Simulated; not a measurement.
Run report: Ta27N26F (charge +1), single-point calculation (part 1 of 2)

The run: single-point calculation of Ta27N26F (defect cell, 54 atoms in the cell, total charge +1). Method and program: DFT PBE, scalar-relativistic, plane waves, PAW, spin-polarised.

The structure derives from an entry of the Crystallography Open Database.

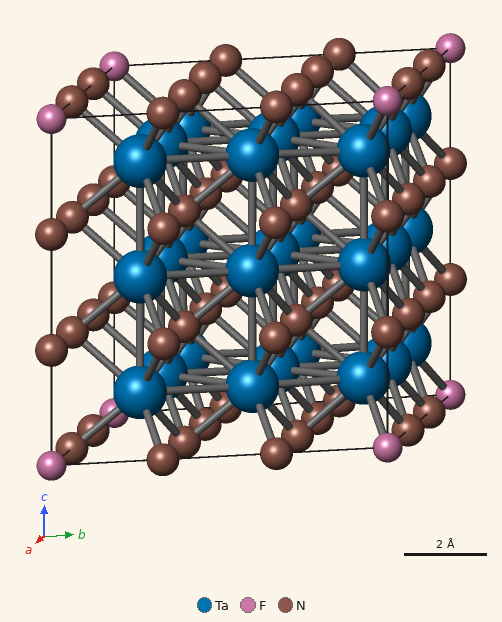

The structure as given in the input (ball-and-stick view of the cell of the calculation, seen slightly off an axis). An atom can appear more than once, as a periodic image.

### Input
```yaml
crystal:
  lattice:
    - [8.814, 0.0, 0.0]
    - [-4.407, 7.633148, 0.0]
    - [0.0, 0.0, 8.649]
  atoms:
    - { symbol: Ta, position: [0.1150952988, 0.2295890226, 0.1716741267], spin: 0.2 }
    - { symbol: Ta, position: [0.1111932142, 0.221768761, 0.4993037593] }
    - { symbol: Ta, position: [0.1151003207, 0.2296012971, 0.8269230219], spin: 0.2 }
    - { symbol: Ta, position: [0.1116817214, 0.5559155332, 0.1658922501] }
    - { symbol: Ta, position: [0.1116826438, 0.5558880075, 0.4993093874] }
    - { symbol: Ta, position: [0.1116976708, 0.5559164325, 0.8327165012] }
    - { symbol: Ta, position: [0.1150874205, 0.8856293175, 0.1716860187], spin: 0.2 }
    - { symbol: Ta, position: [0.1111753606, 0.8895527641, 0.4993143263] }
    - { symbol: Ta, position: [0.1151010951, 0.8856484252, 0.8269235877], spin: 0.2 }
    - { symbol: Ta, position: [0.4443949149, 0.2222715642, 0.1658805715] }
    - { symbol: Ta, position: [0.4453198475, 0.2227054551, 0.499304847] }
    - { symbol: Ta, position: [0.4444109514, 0.2222819427, 0.8327380862] }
    - { symbol: Ta, position: [0.4448309823, 0.5559167562, 0.1659026309] }
    - { symbol: Ta, position: [0.4448308821, 0.5558878449, 0.4993094699] }
    - { symbol: Ta, position: [0.4448404497, 0.5559223542, 0.8327108183] }
    - { symbol: Ta, position: [0.4448351271, 0.8890605776, 0.1658898925] }
    - { symbol: Ta, position: [0.4448174819, 0.8890163505, 0.499310129] }
    - { symbol: Ta, position: [0.4448378908, 0.889055323, 0.832719565] }
    - { symbol: Ta, position: [0.7784793205, 0.2222685579, 0.165887608] }
    - { symbol: Ta, position: [0.7780090892, 0.2226997981, 0.4993076483] }
    - { symbol: Ta, position: [0.778484475, 0.2222737779, 0.8327397302] }
    - { symbol: Ta, position: [0.7784683228, 0.556340201, 0.1658732196] }
    - { symbol: Ta, position: [0.7780098576, 0.5553940201, 0.4992987212] }
    - { symbol: Ta, position: [0.7784738513, 0.5563401778, 0.8327378843] }
    - { symbol: Ta, position: [0.7711515795, 0.8856490245, 0.1716773886], spin: 0.2 }
    - { symbol: Ta, position: [0.7789811888, 0.8895472413, 0.4993114095] }
    - { symbol: Ta, position: [0.7711694315, 0.8856462956, 0.826939705], spin: 0.2 }
    - { symbol: F, position: [0.0005162583, 0.0002586725, -0.0006540359], spin: 0.2 }
    - { symbol: "N", position: [0.0004544791, 0.0002963525, 0.3320800429] }
    - { symbol: "N", position: [0.0004583265, 0.0002957543, 0.6665123024] }
    - { symbol: "N", position: [0.0018545732, 0.3320757109, -0.0007063145] }
    - { symbol: "N", position: [0.000822424, 0.3346643316, 0.3332990994] }
    - { symbol: "N", position: [0.0008021627, 0.3346496993, 0.6653087965] }
    - { symbol: "N", position: [0.0018529825, 0.669924877, -0.0006911676] }
    - { symbol: "N", position: [0.0008041893, 0.6662832248, 0.333294736] }
    - { symbol: "N", position: [0.0008082473, 0.6662786482, 0.6653071456] }
    - { symbol: "N", position: [0.3308359451, -0.0010945356, -0.0007039099] }
    - { symbol: "N", position: [0.3344543035, -9.24991e-05, 0.3332897392] }
    - { symbol: "N", position: [0.3344521338, -9.41938e-05, 0.6653166289] }
    - { symbol: "N", position: [0.3308294985, 0.3320769262, -0.0006998534] }
    - { symbol: "N", position: [0.3344617158, 0.3346524406, 0.3333060755] }
    - { symbol: "N", position: [0.3344620746, 0.3346446612, 0.6653012839] }
    - { symbol: "N", position: [0.3337846853, 0.6669445634, -0.0007001792] }
    - { symbol: "N", position: [0.3337810759, 0.6669340455, 0.333124806] }
    - { symbol: "N", position: [0.3337785156, 0.6669236182, 0.6654886699] }
    - { symbol: "N", position: [0.6686920645, -0.0010921416, -0.0006941914] }
    - { symbol: "N", position: [0.666064547, -9.70184e-05, 0.3332882586] }
    - { symbol: "N", position: [0.6660725922, -0.0001065364, 0.6653265954] }
    - { symbol: "N", position: [0.6671192123, 0.3336253878, -0.0006900491] }
    - { symbol: "N", position: [0.6671125863, 0.3336071011, 0.3322427224] }
    - { symbol: "N", position: [0.6671158439, 0.3336023414, 0.6663590422] }
    - { symbol: "N", position: [0.6686794376, 0.6699234081, -0.0007049553] }
    - { symbol: "N", position: [0.666096983, 0.6662792798, 0.3333054943] }
    - { symbol: "N", position: [0.6660986645, 0.6662643906, 0.6653048463] }
magnetization:
  spin_polarized: true
total_charge: 1
basis:
  ecutwfc: 420
  fft_grid_basis: typed
kpoints:
  mp_grid: { grid: [3, 3, 2] }
hamiltonian:
  xc: pbe
  pseudopotentials: { kind: paw }
scf:
  occupations: { method: gaussian, width: 0.05 }
output:
  forces: true
  stress: false
  eigenvalues: true
  bader: true
  write_density: true
  volumetric_format: npy
  populations: true
```

Launch command:
```bash
dft run input.yaml --threads 8 --pin off --max-ram 16384MiB --backend cpu --events-out ev --progress --plain --runs-dir out
```

### What the program printed
```
Engine: dft, aarch64-unknown-linux-gnu
Pseudopotentials: kind: paw
Pseudopotential: Ta, paw, valence charge 13, recommended cutoff 420 eV (normal), Ta.paw
Pseudopotential: F, paw, valence charge 7, recommended cutoff 420 eV (normal), F.paw
Pseudopotential: N, paw, valence charge 5, recommended cutoff 420 eV (normal), N.paw
Functional definition: PBE
  parameter kappa = 0.804
  parameter beta = 0.06672455060314922
  exchange = pbe_x(kappa = kappa, mu = beta*pi^2/3)
  correlation = pbe_c(beta = beta)
Crystal: 54 atoms, lattice volume = 581.892 Å³
Basis set: ecut = 420 eV, 11435 PW (Γ), exchange–correlation on 120×120×120 points (8 copies of the dense FFT grid, shifted against one another)
Bands: 299, of which v1, the nominal top of the filled ones, is band 244 counted from 1 (243 counted from 0)
Symmetry: 1 space group operations
Space group: P1 (ITA 1), of the structure as read, at distance tolerance 8.3e-5 Å
Magnetic group: BNS 1.1 (UNI 1), of the structure as read, at distance tolerance 8.3e-5 Å
k-points: 10 of 18 (time reversal used)
Non-local potential: Ta, projectors of the file, l = 0: 3, l = 1: 2, l = 2: 2, l = 3: 1
Non-local potential: F, projectors of the file, l = 0: 2, l = 1: 2, l = 2: 1
Non-local potential: N, projectors of the file, l = 0: 2, l = 1: 2, l = 2: 1
PAW form: soft (Blöchl's): semilocal exchange-correlation on the pseudo side does not see the compensation charge
PAW one-centre angular grid: Ta, 590 points (default); XC on 64 Gauss nodes
PAW one-centre angular grid: F, 110 points (default); XC on 64 Gauss nodes
PAW one-centre angular grid: N, 110 points (default); XC on 64 Gauss nodes
Initial density: superposition of atomic densities (chi_scale 0.1, normalization cell, long waves kept (reshape's long-wave potential 0.40 eV rms))
Starting moments: Σ|m| = 1.4 μB on 7 of 54 sites
Initial wavefunctions: pseudopotential atomic-orbital guess
Functional: x = pbe(κ = 0.804, μ = 0.2195149727645171), c = pbe(β = 0.06672455060314922)
SCF iter   1: F=—  HF=-279044.202636 eV  |F-HF|=—  |Δ(HF+E_count)|=         —  Δρ=7.74e-2 (↑7.74e-2 ↓7.26e-2)  dr2=2.26e2  dr2_m=6.35e-2  M=0.048 μB ∫|m|=0.248 μB  β_m=0.30  ethr=3.10e-3  ⟨swp⟩=6.0  Hψ=22212  notcnv=0  defer=237
Mixer restart at iter 1: flushing history
preconditioner: auto → Resta (q_TF=auto, 2.649 Å⁻¹)  ε∞=7.5  [insulator: Δε(μ)=0.063 eV  Ē_g=9.953 eV  σ=0.050 eV  W_gap=0.55  n_scr=198 (ndim 8)  ℏωp=25.3 eV  f_vac=0.000  D(μ)=10.68/eV (n_scr^D=70)  ε∞_Penn≈7.5]
spin=Collinear: Resta preconditioning applied to the charge; magnetization (m = ρ↑ − ρ↓) channel mixes plain (no charge-response kernel on spin).
SCF iter   2: F=—  HF=-279041.438384 eV  |F-HF|=—  |Δ(HF+E_count)|=    2.76e0  Δρ=2.40e-2 (↑2.40e-2 ↓2.22e-2)  dr2=3.23e1  dr2_m=4.60e-2  M=0.008 μB ∫|m|=0.187 μB  β_m=0.35  ethr=3.10e-3  ⟨swp⟩=6.0  Hψ=20744  notcnv=0  defer=940
SCF iter   3: F=—  HF=-279038.254773 eV  |F-HF|=—  |Δ(HF+E_count)|=    3.18e0  Δρ=1.54e-2 (↑1.54e-2 ↓1.54e-2)  dr2=9.10e0  dr2_m=1.45e-2  M=0.002 μB ∫|m|=0.125 μB  β_m=0.51  ethr=3.10e-3  ⟨swp⟩=5.4  Hψ=10974  notcnv=0  defer=949
SCF iter   4: F=—  HF=-279039.033737 eV  |F-HF|=—  |Δ(HF+E_count)|=   7.79e-1  Δρ=5.82e-3 (↑5.55e-3 ↓5.82e-3)  dr2=1.07e0  dr2_m=2.12e-4  M=0.012 μB ∫|m|=0.040 μB  β_m=0.70  ethr=1.87e-3  ⟨swp⟩=6.2  Hψ=11695  notcnv=0  defer=946
SCF iter   5: F=—  HF=-279039.296073 eV  |F-HF|=—  |Δ(HF+E_count)|=   2.62e-1  Δρ=2.68e-3 (↑2.67e-3 ↓2.68e-3)  dr2=2.46e-1  dr2_m=2.62e-5  M=0.004 μB ∫|m|=0.018 μB  β_m=0.62  ethr=2.21e-4  ⟨swp⟩=5.6  Hψ=9902  notcnv=0  defer=946
SCF iter   6: F=—  HF=-279039.292873 eV  |F-HF|=—  |Δ(HF+E_count)|=   3.20e-3  Δρ=8.17e-4 (↑8.17e-4 ↓8.03e-4)  dr2=2.46e-2  dr2_m=4.41e-6  M=0.003 μB ∫|m|=0.008 μB  β_m=0.81  ethr=5.04e-5  ⟨swp⟩=2.6  Hψ=9207  notcnv=0  defer=946
SCF iter   7: F=—  HF=-279039.312679 eV  |F-HF|=—  |Δ(HF+E_count)|=   1.98e-2  Δρ=3.33e-4 (↑3.30e-4 ↓3.33e-4)  dr2=8.52e-3  dr2_m=8.34e-7  M=0.001 μB ∫|m|=0.002 μB  β_m=0.78  ethr=5.05e-6  ⟨swp⟩=3.8  Hψ=10957  notcnv=0  defer=946
SCF iter   8: F=—  HF=-279039.311946 eV  |F-HF|=—  |Δ(HF+E_count)|=   7.33e-4  Δρ=9.60e-5 (↑9.12e-5 ↓9.60e-5)  dr2=5.37e-4  dr2_m=2.23e-7  M=0.001 μB ∫|m|=0.001 μB  β_m=0.89  ethr=1.75e-6  ⟨swp⟩=2.1  Hψ=7884  notcnv=0  defer=946
SCF iter   9: F=—  HF=-279039.311972 eV  |F-HF|=—  |Δ(HF+E_count)|=   2.67e-5  Δρ=3.20e-5 (↑3.20e-5 ↓3.20e-5)  dr2=4.27e-5  dr2_m=5.04e-9  M=0.000 μB ∫|m|=0.000 μB  β_m=0.84  ethr=1.10e-7  ⟨swp⟩=2.4  Hψ=8220  notcnv=0  defer=946
SCF iter  10: F=—  HF=-279039.311954 eV  |F-HF|=—  |Δ(HF+E_count)|=   1.87e-5  Δρ=1.12e-5 (↑1.12e-5 ↓1.09e-5)  dr2=2.49e-6  dr2_m=7.62e-10  M=0.000 μB ∫|m|=0.000 μB  β_m=0.92  ethr=8.76e-9  ⟨swp⟩=2.0  Hψ=8696  notcnv=0  defer=946
SCF iter  11: F=—  HF=-279039.311954 eV  |F-HF|=—  |Δ(HF+E_count)|=   2.36e-7  Δρ=6.02e-6 (↑5.99e-6 ↓6.02e-6)  dr2=9.18e-7  dr2_m=2.05e-10  M=0.000 μB ∫|m|=0.000 μB  β_m=0.79  ethr=5.12e-10  ⟨swp⟩=2.0  Hψ=8708  notcnv=0  defer=946
iter 12 met the thresholds in force, and the SCF goes on: an eigenvalue changes by 0.56 meV, over its tolerance of 0.50 meV (output.eigenvalues, Limitations)
SCF iter  12: F=-279039.311954 eV  HF=-279039.311954 eV  |F-HF|=7.54e-8  |Δ(HF+E_count)|=   1.38e-7  Δρ=1.30e-6 (↑1.30e-6 ↓1.23e-6)  dr2=9.13e-8  dr2_m=9.75e-11  M=0.000 μB ∫|m|=0.000 μB  β_m=0.80  ethr=2.05e-11  ⟨swp⟩=16.5  Hψ=39035  notcnv=0
SCF iter  13: F=-279039.311954 eV  HF=-279039.311954 eV  |F-HF|=8.61e-9  |Δ(HF+E_count)|=   6.05e-9  Δρ=6.94e-7 (↑6.94e-7 ↓6.75e-7)  dr2=1.11e-8  dr2_m=3.11e-11  M=0.000 μB ∫|m|=0.000 μB  ethr=1.88e-11  ⟨swp⟩=1.1  Hψ=14756  notcnv=0
SCF 1 converged in 13 iterations: F = -279039.311954 eV  dr2 = 1.11e-8
  greatest PAW one-centre occupation: 0.999 electrons in one spin orbital (limit 2), on the Ta atom at site 13 (counted from 0), in its partial waves of l = 0
```

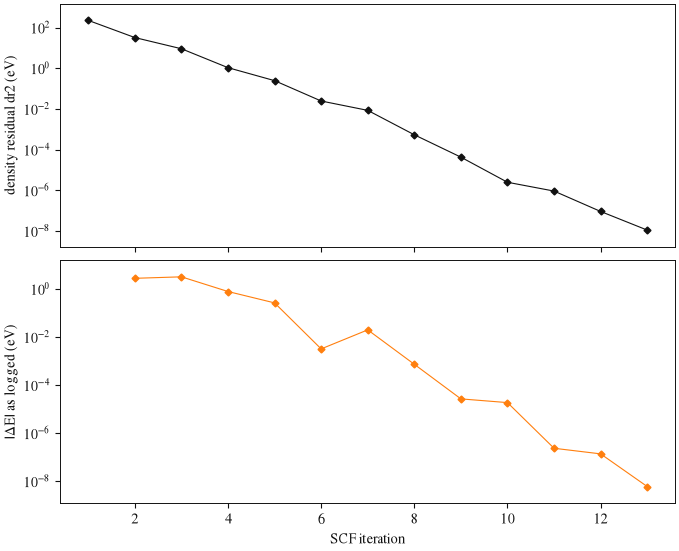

Convergence of the self-consistent field: density residual dr2 and size of the energy change against the SCF iteration. The residual falls at every step.

```
WARN: the starting moments were not kept: the SCF closed with an absolute magnetisation of 5.6e-5 μB, where they sum to 1.4 μB in size (7 sites). That is at most 0.1 of that sum. Measured as dr2_m measures the in/out step, that magnetisation stands 9.1e-11 eV from none, at or under the dr2_threshold of 1.0e-7 eV: it is no larger than a step whose dr2_m would equal this threshold. The system may hold no moment; this SCF shows only that its start led to no more than that. To try another start: raise the starting moments (crystal.atoms[].spin, magnetization.per_species, magnetization.initial_magnetization, or on a non-collinear deck that types none of these the spinor_matrix: blocks that start its atoms; where the total moment is fixed, keep their sum and leave initial_magnetization as it is; typed ones take the place of any that the run laid by itself, positive ones on a crystal's lanthanoids without a Hubbard term where scf.initial_density.shell_occupations: [] is typed) or, if the notice of its spin-set hold's release reads "site moments contracting" or "site moments show no strong build", lengthen the hold (scf.mixing.spin_hold: { on: { confirm: 4 } }). Each may lead to a state that holds a moment. A second SCF, from the converged charge density, with the starting moments and any scf.initial_density.shell_occupations laid on it anew, would have followed, and was not run: the deck does not ask for one (magnetization.retry_lost_moments is false, the default). To let it run, set magnetization.retry_lost_moments: true and run the deck again, where that key's refused combinations let it; where memory then withholds it, that run's warning says so.
SCF converged after 13 iterations
an eigenvalue changed by more than its tolerance at an iteration that met the thresholds in force, so the SCF went on 1 time: the last check found none over its tolerance
Magnetization: 0.0000 μB (243.5000 up, 243.5000 down)
Absolute magnetization: 0.0001 μB (∫|ρ↑−ρ↓|, with the PAW one-centre terms)
Spin contamination: 0.0000 ħ² per cell (⟨S²⟩ above its minimum at these occupations)
Per-site moments (μB) at R_I (Å): [(2.439814555301023e-6, 0.8998826782601679), (4.857925357306967e-7, 0.9176960390330604), (2.4488844733276585e-6, 0.8998559531360231), (3.8231735180954546e-7, 0.9176018293366782), (8.03287279869311e-9, 0.9143250262399726), (3.817046600773263e-7, 0.9176331499137064), (2.428311226489052e-6, 0.8998412398629911), (4.829656623167429e-7, 0.9176404662420828), (2.4345589407707878e-6, 0.8998472560571412), (5.196622195183434e-8, 0.9187238746517545), (1.4046661042103676e-7, 0.9180743837640989), (5.3523475728331555e-8, 0.9187321048763729), (3.8005673381143314e-7, 0.917649728492815), (7.352529552795218e-9, 0.9143291462871206), (3.783527846176609e-7, 0.9176411044320154), (3.805904892402889e-7, 0.9175538473891193), (9.30258397307615e-9, 0.9143909886058171), (3.8161558847713105e-7, 0.9175544615233255), (5.347262175317232e-8, 0.9186778662111066), (1.3772991457755424e-7, 0.918075929978671), (5.1729034758990136e-8, 0.918717390319525), (5.509848598080256e-8, 0.9187779024916464), (1.4048859944185382e-7, 0.9180594385969071), (5.5051286665176e-8, 0.9188108121328685), (2.4434103371757766e-6, 0.8998320193917244), (4.861424814159916e-7, 0.9176881770543168), (2.446853270941139e-6, 0.8998438737777067), (1.9475323429033363e-6, 0.9480881299921151), (-2.7718103017994927e-7, 0.9177297987679905), (-2.7906853736172236e-7, 0.9176404662420828), (-1.9165253178520136e-7, 0.9164752329016046), (1.2230360859720124e-8, 0.8998826782601679), (1.2319236185290457e-8, 0.8998559531360231), (-1.9056267908502163e-7, 0.916453900408119), (1.2455605546239164e-8, 0.8998412398629911), (1.1858318731506188e-8, 0.899915985963299), (-1.895533212341177e-7, 0.9165142198361387), (1.1838597800757727e-8, 0.8998790136749815), (1.0829247230270454e-8, 0.8998472560571412), (-1.8701583183301398e-7, 0.9165119974274992), (1.3055601130231904e-8, 0.8999441112613009), (1.2551826569457603e-8, 0.8999107047245146), (-1.381722170038745e-7, 0.9177113002806796), (-6.899371685173155e-8, 0.9167896306754388), (-6.940662676238e-8, 0.9167895119483055), (-1.921047938524089e-7, 0.916474286037883), (1.287018861598681e-8, 0.8998320193917244), (1.1300593533857465e-8, 0.8998438737777067), (-2.6306632002345004e-8, 0.919180726664637), (1.0047136135608712e-7, 0.9180939437554363), (9.947539673948035e-8, 0.9181045168431823), (-1.879748080205947e-7, 0.9164438123365937), (1.2588860970393085e-8, 0.8999440848025742), (1.2677746001606634e-8, 0.8999882242429623)]
Free energy (F): -279039.311954 eV
Harris-Foulkes:  -279039.311954 eV  (|F-HF|=8.61e-9)
Internal energy: -279039.297660 eV  (E = F + TS)
E sigma→0 (E₀):  -279039.304807 eV
Entropy (-TS):   -0.014293 eV (-0.265 meV/atom)
Fermi energy:    20.661598 eV
--- Per-component energies (eV) ---
  E_band       = -1427.175288
  E_kinetic    = 13556.398390
  E_local      = -16594.673389  (includes V_loc(G=0)·N_el)
  E_nonlocal   = 1640.947173
  E_hartree    = 5620.891993
  E_xc         = -7572.440321
  E_vxc        = -7642.463991  (∫ρ·V_xc dr)
  E_paw        = -230227.255312  (= ΣΔE_a)
  E_vpaw       = -3629.176269  (= ΣTr[D̂ρ^β])
  E_aug_tail   = 0.007519  (compensation charges beyond the density's cutoff)
  E_ewald      = -45463.173713
  E_smearing   = -0.014293  (= −TS)
  E_closure    = 0.000000  (closes the sum)
  E_deformation_potential = 27.913090  (in the stress; not in F)
  Σ components = -279039.311954   (vs F -279039.311954, Δ=0.00e0)
```

Run time: the run behind this (54 atoms in its input) took 5.1 min of wall time on 8 threads of Arm Neoverse V2, with a peak memory of 7.4 GiB. The host was shared, so the time is rough. The program was a development build.
